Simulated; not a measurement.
**Si2N (doublet): PBE, r2SCAN, PBE0, B3LYP, wB97M-V, B2PLYP, RPA-PBE over vertical spin and charge gaps, cc-pVTZ**

Aim: run Si2N (doublet) with these functionals over vertical spin and charge gaps, and hold them against the top wave-function level at the same points.

Computed with an electronic-structure code, Gaussian basis. Level: cc-pVTZ, all electrons in the functionals, frozen cores in the correlation of double hybrids and RPA.

To be run: PBE, r2SCAN, PBE0, B3LYP, wB97M-V, B2PLYP, RPA-PBE, at charge 0, doublet; charge 0, quartet; charge 1, singlet; charge 1, triplet.

7 further runs of the same task are left out: 2 for a known fault of the program, 5 set aside as unsound or not needed.

### Step 1. The geometry

The geometry is a PBE0/def2-TZVP stationary point (not a proven minimum).

3 atoms, charge 0, spin multiplicity 2.

Atoms are counted from 1 here; the program's logs count them from 0.

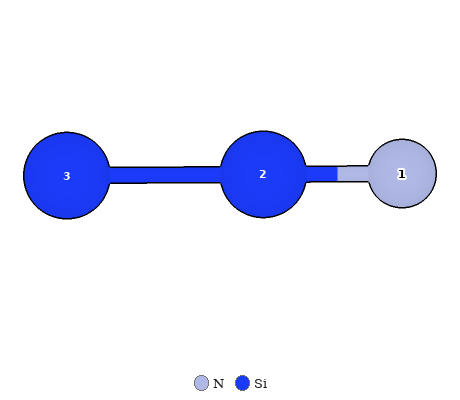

The geometry (nitrogen light blue, silicon blue); atoms are numbered from 1 in the order of the file.

Coordinates:

```
N     0.00000    0.00000   -1.82913
Si    0.00000    0.00000   -0.22253
Si    0.00000    0.00000    2.05167
```

No dispersion term is added; wB97M-V holds VV10 nonlocal correlation. B3LYP takes the VWN-RPA correlation.

The geometry shown and the zero of energy belong to the point charge 0, doublet. The yardstick, UCCSD(T), and other wave-function levels (R restricted, U unrestricted, valence and pair active spaces) come from earlier runs.

### Step 2. PBE, charge 0, doublet

File in.yaml:

```yaml
crystal:
  periodic: [false, false, false]
  atoms:
    - {symbol: N, position_ang: [0.000000, 0.000000, -1.829133]}
    - {symbol: Si, position_ang: [0.000000, 0.000000, -0.222533]}
    - {symbol: Si, position_ang: [0.000000, 0.000000, 2.051667]}
basis:
  gaussian: {orbitals: cc-pVTZ}
magnetization: {spin_polarized: true, initial_magnetization: 1}
hamiltonian: {xc: {name: PBE}}
output: {orbitals: {seedname: orbitals}}
```

Run with:

```
$ dft run in.yaml --threads 2 --pin off --events-out ev --progress --plain --max-ram 16896MiB --backend cuda --devices 0, --max-vram 18GiB
```

Log (excerpt; [...] marks lines left out):

```text
Functional definition: PBE
  name "PBE"
  cite "Perdew, Burke & Ernzerhof, Phys. Rev. Lett. 77, 3865 (1996) doi:10.1103/PhysRevLett.77.3865"
  parent pbe
[...]
725 factors; their error is unknown
[...]
mean field -17231.82733828 eV, -633.2579745297 hartree, gradient 7.0e-6 eV, S^2 0.770683; 13 other end points of the search recorded, 0 dependent functions left out
reference -17231.82736497 eV, -633.2579755104 hartree; 18, 17 occupied and 80, 81 virtual orbitals, 725 factors
Total energy: -17231.82736497 eV, -633.2579755104 hartree
```

It took 14 s on 1 × H100 (card shared with other runs) with 2 threads of AMD EPYC 7R13, shared host; peak host memory 0.8 GiB.

From the report: ⟨S²⟩ of the determinant 0.771 (pure doublet: 0.75).

### Step 3. PBE, charge 0, quartet

Changes to in.yaml since step 2:

```diff
@@ -8,3 +8,3 @@
   gaussian: {orbitals: cc-pVTZ}
-magnetization: {spin_polarized: true, initial_magnetization: 1}
+magnetization: {spin_polarized: true, initial_magnetization: 3}
 hamiltonian: {xc: {name: PBE}}
```

The command is unchanged.

Log (excerpt; [...] marks lines left out):

```text
Functional definition: PBE
  name "PBE"
  cite "Perdew, Burke & Ernzerhof, Phys. Rev. Lett. 77, 3865 (1996) doi:10.1103/PhysRevLett.77.3865"
  parent pbe
[...]
725 factors; their error is unknown
[...]
mean field -17230.92824079 eV, -633.2249333062 hartree, gradient 8.2e-6 eV, S^2 3.773402; 12 other end points of the search recorded, 0 dependent functions left out
reference -17230.92826830 eV, -633.2249343173 hartree; 19, 16 occupied and 79, 82 virtual orbitals, 725 factors
Total energy: -17230.92826830 eV, -633.2249343173 hartree
```

Run time: 10 s. Hardware: 1 × H100 (card shared with other runs) with 2 threads of AMD EPYC 7R13, shared host; peak host memory 0.81 GiB.

From the report: ⟨S²⟩ of the determinant 3.773 (pure quartet: 3.75).

From charge 0, doublet: +20.7 kcal/mol.

### Step 4. PBE, charge 1, singlet

Changes to in.yaml since step 3:

```diff
@@ -8,3 +8,4 @@
   gaussian: {orbitals: cc-pVTZ}
-magnetization: {spin_polarized: true, initial_magnetization: 3}
+total_charge: 1
+magnetization: {spin_polarized: true, initial_magnetization: 0}
 hamiltonian: {xc: {name: PBE}}
```

Run with:

```
$ dft run in.yaml --threads 1 --pin off --events-out ev --progress --plain --max-ram 2816MiB --backend cpu
```

Log (excerpt; [...] marks lines left out):

```text
Functional definition: PBE
  name "PBE"
  cite "Perdew, Burke & Ernzerhof, Phys. Rev. Lett. 77, 3865 (1996) doi:10.1103/PhysRevLett.77.3865"
  parent pbe
[...]
725 factors; their error is unknown
[...]
mean field -17223.27120049 eV, -632.9435422655 hartree, gradient 1.7e-5 eV, S^2 0.498114; 13 other end points of the search recorded, 0 dependent functions left out
reference -17223.27123027 eV, -632.9435433597 hartree; 17, 17 occupied and 81, 81 virtual orbitals, 725 factors
Total energy: -17223.27123027 eV, -632.9435433597 hartree
```

It took 16 s on 1 thread of AMD EPYC 7R13, shared host.

From the report: ⟨S²⟩ of the determinant 0.498 (pure singlet: 0.00).

From charge 0, doublet: +197.3 kcal/mol.

### Step 5. PBE, charge 1, triplet

Changes to in.yaml since step 4:

```diff
@@ -9,3 +9,3 @@
 total_charge: 1
-magnetization: {spin_polarized: true, initial_magnetization: 0}
+magnetization: {spin_polarized: true, initial_magnetization: 2}
 hamiltonian: {xc: {name: PBE}}
```

Run with:

```
$ dft run in.yaml --threads 2 --pin off --events-out ev --progress --plain --max-ram 16896MiB --backend cuda --devices 0, --max-vram 18GiB
```

Log (excerpt; [...] marks lines left out):

```text
Functional definition: PBE
  name "PBE"
  cite "Perdew, Burke & Ernzerhof, Phys. Rev. Lett. 77, 3865 (1996) doi:10.1103/PhysRevLett.77.3865"
  parent pbe
[...]
725 factors; their error is unknown
[...]
mean field -17222.46153103 eV, -632.9137874615 hartree, gradient 2.4e-6 eV, S^2 2.022794; 10 other end points of the search recorded, 0 dependent functions left out
reference -17222.46156082 eV, -632.9137885564 hartree; 18, 16 occupied and 80, 82 virtual orbitals, 725 factors
Total energy: -17222.46156082 eV, -632.9137885564 hartree
```

Run time: 3.7 s. Hardware: 1 × H100 (card shared with other runs) with 2 threads of AMD EPYC 7R13, shared host; peak host memory 0.8 GiB.

From the report: ⟨S²⟩ of the determinant 2.023 (pure triplet: 2.00).

From charge 0, doublet: +216.0 kcal/mol.

### Step 6. r2SCAN, charge 0, doublet

Changes to in.yaml since step 5:

```diff
@@ -8,5 +8,3 @@
   gaussian: {orbitals: cc-pVTZ}
-total_charge: 1
-magnetization: {spin_polarized: true, initial_magnetization: 2}
-hamiltonian: {xc: {name: PBE}}
-output: {orbitals: {seedname: orbitals}}
+magnetization: {spin_polarized: true, initial_magnetization: 1}
+hamiltonian: {xc: {name: r2SCAN}}
```

Launched as before.

Log (excerpt; [...] marks lines left out):

```text
Functional definition: r2SCAN
  name "r2SCAN"
  cite "Furness, Kaplan, Ning, Perdew & Sun, J. Phys. Chem. Lett. 11, 8208 (2020) doi:10.1021/acs.jpclett.0c02405"
  cite "Furness, Kaplan, Ning, Perdew & Sun, J. Phys. Chem. Lett. 11, 9248 (2020) doi:10.1021/acs.jpclett.0c03077"
  parent r2scan
[...]
725 factors; their error is unknown
[...]
mean field -17238.96850748 eV, -633.5204076575 hartree, gradient 2.2e-5 eV, S^2 1.173693; 15 other end points of the search recorded, 0 dependent functions left out
reference -17238.96851753 eV, -633.5204080267 hartree; 18, 17 occupied and 80, 81 virtual orbitals, 725 factors
Total energy: -17238.96851753 eV, -633.5204080267 hartree
```

Wall time 18 s (1 × H100 (card shared with other runs) with 2 threads of AMD EPYC 7R13, shared host); peak host memory 0.83 GiB.

From the report: ⟨S²⟩ of the determinant 1.174 (pure doublet: 0.75).

### Step 7. r2SCAN, charge 0, quartet

Changes to in.yaml since step 6:

```diff
@@ -8,3 +8,3 @@
   gaussian: {orbitals: cc-pVTZ}
-magnetization: {spin_polarized: true, initial_magnetization: 1}
+magnetization: {spin_polarized: true, initial_magnetization: 3}
 hamiltonian: {xc: {name: r2SCAN}}
```

Launched as before.

Log (excerpt; [...] marks lines left out):

```text
Functional definition: r2SCAN
  name "r2SCAN"
  cite "Furness, Kaplan, Ning, Perdew & Sun, J. Phys. Chem. Lett. 11, 8208 (2020) doi:10.1021/acs.jpclett.0c02405"
  cite "Furness, Kaplan, Ning, Perdew & Sun, J. Phys. Chem. Lett. 11, 9248 (2020) doi:10.1021/acs.jpclett.0c03077"
  parent r2scan
[...]
725 factors; their error is unknown
[...]
mean field -17238.31293744 eV, -633.4963159027 hartree, gradient 1.7e-6 eV, S^2 3.784700; 8 other end points of the search recorded, 0 dependent functions left out
reference -17238.31294766 eV, -633.4963162781 hartree; 19, 16 occupied and 79, 82 virtual orbitals, 725 factors
Total energy: -17238.31294766 eV, -633.4963162781 hartree
```

Run time: 5.5 s. Hardware: 1 × H100 (card shared with other runs) with 2 threads of AMD EPYC 7R13, shared host; peak host memory 0.82 GiB.

From the report: ⟨S²⟩ of the determinant 3.785 (pure quartet: 3.75).

From charge 0, doublet: +15.1 kcal/mol.

### Step 8. r2SCAN, charge 1, singlet

Changes to in.yaml since step 7:

```diff
@@ -8,3 +8,4 @@
   gaussian: {orbitals: cc-pVTZ}
-magnetization: {spin_polarized: true, initial_magnetization: 3}
+total_charge: 1
+magnetization: {spin_polarized: true, initial_magnetization: 0}
 hamiltonian: {xc: {name: r2SCAN}}
```

Run with:

```
$ dft run in.yaml --threads 1 --pin off --events-out ev --progress --plain --max-ram 2816MiB --backend cpu
```

Log (excerpt; [...] marks lines left out):

```text
Functional definition: r2SCAN
  name "r2SCAN"
  cite "Furness, Kaplan, Ning, Perdew & Sun, J. Phys. Chem. Lett. 11, 8208 (2020) doi:10.1021/acs.jpclett.0c02405"
  cite "Furness, Kaplan, Ning, Perdew & Sun, J. Phys. Chem. Lett. 11, 9248 (2020) doi:10.1021/acs.jpclett.0c03077"
  parent r2scan
[...]
725 factors; their error is unknown
[...]
mean field -17230.31094101 eV, -633.2022479579 hartree, gradient 1.5e-5 eV, S^2 0.945173; 12 other end points of the search recorded, 0 dependent functions left out
reference -17230.31095186 eV, -633.2022483567 hartree; 17, 17 occupied and 81, 81 virtual orbitals, 725 factors
Total energy: -17230.31095186 eV, -633.2022483567 hartree
```

Wall time 39 s (1 thread of AMD EPYC 7R13, shared host); peak memory 0.28 GiB.

From the report: ⟨S²⟩ of the determinant 0.945 (pure singlet: 0.00). The determinant is far from a pure spin state, so its energy mixes those of several spin states (harmless only where they are near-degenerate, as at dissociation).

From charge 0, doublet: +199.6 kcal/mol.

### Step 9. r2SCAN, charge 1, triplet

Changes to in.yaml since step 8:

```diff
@@ -9,3 +9,4 @@
 total_charge: 1
-magnetization: {spin_polarized: true, initial_magnetization: 0}
+magnetization: {spin_polarized: true, initial_magnetization: 2}
 hamiltonian: {xc: {name: r2SCAN}}
+output: {forces: true}
```

Run with:

```
$ dft run in.yaml --threads 2 --pin off --events-out ev --progress --plain --max-ram 16896MiB --backend cuda --devices 0, --max-vram 18GiB
```

Log:

```text
Functional definition: r2SCAN
  name "r2SCAN"
  cite "Furness, Kaplan, Ning, Perdew & Sun, J. Phys. Chem. Lett. 11, 8208 (2020) doi:10.1021/acs.jpclett.0c02405"
  cite "Furness, Kaplan, Ning, Perdew & Sun, J. Phys. Chem. Lett. 11, 9248 (2020) doi:10.1021/acs.jpclett.0c03077"
  parent r2scan
  parameter k0 = 0.174
  parameter k1 = 0.065
  parameter a1 = 4.9479
  exchange = r2scan_x(k0 = k0, k1 = k1, a1 = a1)
  correlation = r2scan_c
725 factors; their error is unknown
mean field evaluation 1: about -17182.5486 eV, gradient 8.9e1 eV
mean field evaluation 2: about -16837.7630 eV, gradient 1.4e2 eV
mean field evaluation 4: about -17184.4243 eV, gradient 6.0e1 eV
mean field evaluation 8: about -17229.6985 eV, gradient 1.5e0 eV
mean field evaluation 16: about -17229.6895 eV, gradient 6.3e-3 eV
mean field evaluation 32: about -17226.2990 eV, gradient 1.6e1 eV
mean field evaluation 64: about -17229.3531 eV, gradient 2.4e-2 eV
mean field evaluation 96: about -17229.3511 eV, gradient 9.6e-1 eV
mean field evaluation 128: about -17229.5319 eV, gradient 1.2e0 eV
mean field -17229.68953813 eV, -633.1794118234 hartree, gradient 1.1e-5 eV, S^2 2.113522; 12 other end points of the search recorded, 0 dependent functions left out
the calculation of the forces begins
reference -17229.68954893 eV, -633.1794122202 hartree; 18, 16 occupied and 80, 82 virtual orbitals, 725 factors
Total energy: -17229.68954893 eV, -633.1794122202 hartree
Atom 0 at     0.000000     0.000000    -1.829133 Å, force     0.000000    -0.000000    -2.781553 eV/Å
Atom 1 at     0.000000     0.000000    -0.222533 Å, force    -0.000000     0.000000     1.519552 eV/Å
Atom 2 at     0.000000     0.000000     2.051667 Å, force    -0.000000    -0.000000     1.262001 eV/Å
Dipole moment:    -0.000000    -0.000000     0.850877 e Å
```

Run time: 4.6 s. Hardware: 1 × H100 (card shared with other runs) with 2 threads of AMD EPYC 7R13, shared host; peak host memory 0.82 GiB.

From the report: ⟨S²⟩ of the determinant 2.114 (pure triplet: 2.00).

From charge 0, doublet: +214.0 kcal/mol.

### Step 10. PBE0, charge 0, doublet

Changes to in.yaml since step 9:

```diff
@@ -8,5 +8,4 @@
   gaussian: {orbitals: cc-pVTZ}
-total_charge: 1
-magnetization: {spin_polarized: true, initial_magnetization: 2}
-hamiltonian: {xc: {name: r2SCAN}}
-output: {forces: true}
+magnetization: {spin_polarized: true, initial_magnetization: 1}
+hamiltonian: {xc: {name: PBE0}}
+output: {orbitals: {seedname: orbitals}}
```

The command is unchanged.

Log (excerpt; [...] marks lines left out):

```text
Functional definition: PBE0
  name "PBE0"
  cite "Adamo & Barone, J. Chem. Phys. 110, 6158 (1999) doi:10.1063/1.478522"
  cite "Perdew, Burke & Ernzerhof, Phys. Rev. Lett. 77, 3865 (1996) doi:10.1103/PhysRevLett.77.3865"
  parent pbe
[...]
746 factors; their error is unknown
[...]
mean field -17232.64709354 eV, -633.2880999799 hartree, gradient 1.3e-5 eV, S^2 1.246519; 8 other end points of the search recorded, 0 dependent functions left out
reference -17232.64711381 eV, -633.2881007249 hartree; 18, 17 occupied and 80, 81 virtual orbitals, 746 factors
Total energy: -17232.64711381 eV, -633.2881007249 hartree
```

Run time: 10 s. Hardware: 1 × H100 (card shared with other runs) with 2 threads of AMD EPYC 7R13, shared host; peak host memory 0.81 GiB.

From the report: ⟨S²⟩ of the determinant 1.247 (pure doublet: 0.75).

The fields below are evaluated on a grid from the run's orbitals.

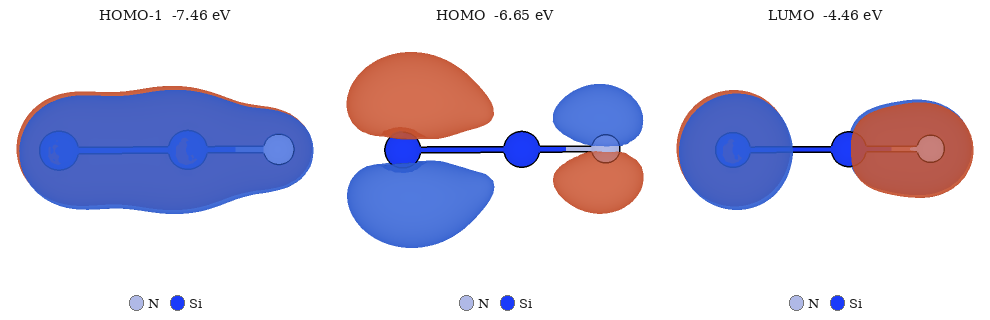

PBE0/cc-pVTZ orbitals (alpha spin) near the gap, drawn at the value that encloses 70 % of each; the two colours are the two signs.

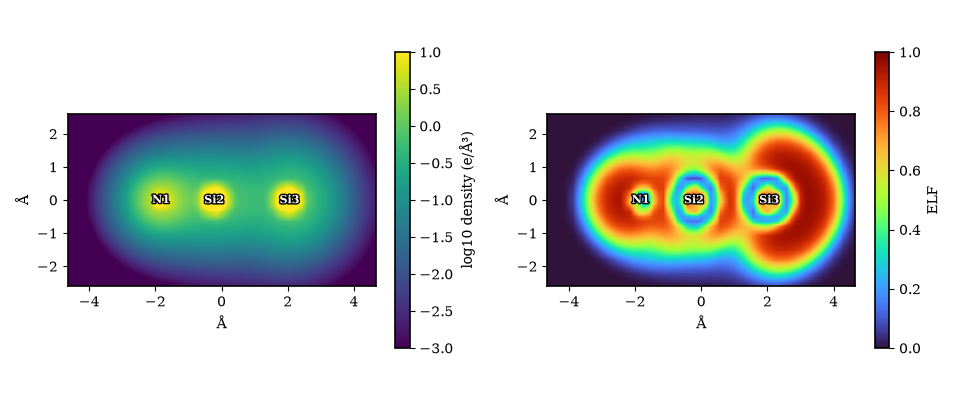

Density (left) and ELF (right) in a plane through or near 3 of the atoms.

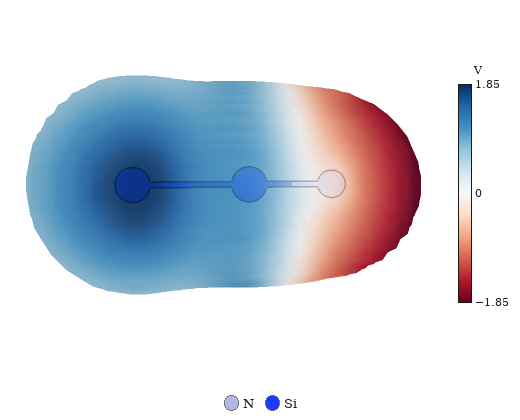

The potential that a unit positive charge feels on the 0.002 e/bohr³ surface, from -1.84 V near N1 to 1.85 V near Si3.

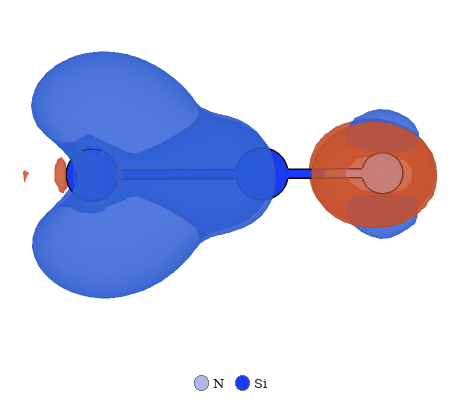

Spin density at ±0.04 e/Å³ (alpha excess blue, beta excess red).

### Step 11. PBE0, charge 0, quartet

Changes to in.yaml since step 10:

```diff
@@ -8,3 +8,3 @@
   gaussian: {orbitals: cc-pVTZ}
-magnetization: {spin_polarized: true, initial_magnetization: 1}
+magnetization: {spin_polarized: true, initial_magnetization: 3}
 hamiltonian: {xc: {name: PBE0}}
```

The command is unchanged.

Log (excerpt; [...] marks lines left out):

```text
Functional definition: PBE0
  name "PBE0"
  cite "Adamo & Barone, J. Chem. Phys. 110, 6158 (1999) doi:10.1063/1.478522"
  cite "Perdew, Burke & Ernzerhof, Phys. Rev. Lett. 77, 3865 (1996) doi:10.1103/PhysRevLett.77.3865"
  parent pbe
[...]
746 factors; their error is unknown
[...]
mean field -17232.08437374 eV, -633.2674204086 hartree, gradient 3.9e-6 eV, S^2 3.777824; 4 other end points of the search recorded, 0 dependent functions left out
reference -17232.08439458 eV, -633.2674211744 hartree; 19, 16 occupied and 79, 82 virtual orbitals, 746 factors
Total energy: -17232.08439458 eV, -633.2674211744 hartree
```

It took 5.5 s on 1 × H100 (card shared with other runs) with 2 threads of AMD EPYC 7R13, shared host; peak host memory 0.82 GiB.

From the report: ⟨S²⟩ of the determinant 3.778 (pure quartet: 3.75).

From charge 0, doublet: +13.0 kcal/mol.

### Step 12. PBE0, charge 1, singlet

Changes to in.yaml since step 11:

```diff
@@ -8,3 +8,4 @@
   gaussian: {orbitals: cc-pVTZ}
-magnetization: {spin_polarized: true, initial_magnetization: 3}
+total_charge: 1
+magnetization: {spin_polarized: true, initial_magnetization: 0}
 hamiltonian: {xc: {name: PBE0}}
```

Run with:

```
$ dft run in.yaml --threads 1 --pin off --events-out ev --progress --plain --max-ram 2816MiB --backend cpu
```

Log (excerpt; [...] marks lines left out):

```text
Functional definition: PBE0
  name "PBE0"
  cite "Adamo & Barone, J. Chem. Phys. 110, 6158 (1999) doi:10.1063/1.478522"
  cite "Perdew, Burke & Ernzerhof, Phys. Rev. Lett. 77, 3865 (1996) doi:10.1103/PhysRevLett.77.3865"
  parent pbe
[...]
746 factors; their error is unknown
[...]
mean field -17224.08541043 eV, -632.9734639290 hartree, gradient 2.0e-5 eV, S^2 1.076224; 8 other end points of the search recorded, 0 dependent functions left out
reference -17224.08543352 eV, -632.9734647775 hartree; 17, 17 occupied and 81, 81 virtual orbitals, 746 factors
Total energy: -17224.08543352 eV, -632.9734647775 hartree
```

It took 15 s on 1 thread of AMD EPYC 7R13, shared host; peak memory 0.28 GiB.

From the report: ⟨S²⟩ of the determinant 1.076 (pure singlet: 0.00). The determinant is far from a pure spin state, so its energy mixes those of several spin states (harmless only where they are near-degenerate, as at dissociation).

From charge 0, doublet: +197.4 kcal/mol.

(Continued in part 2 of 3.)
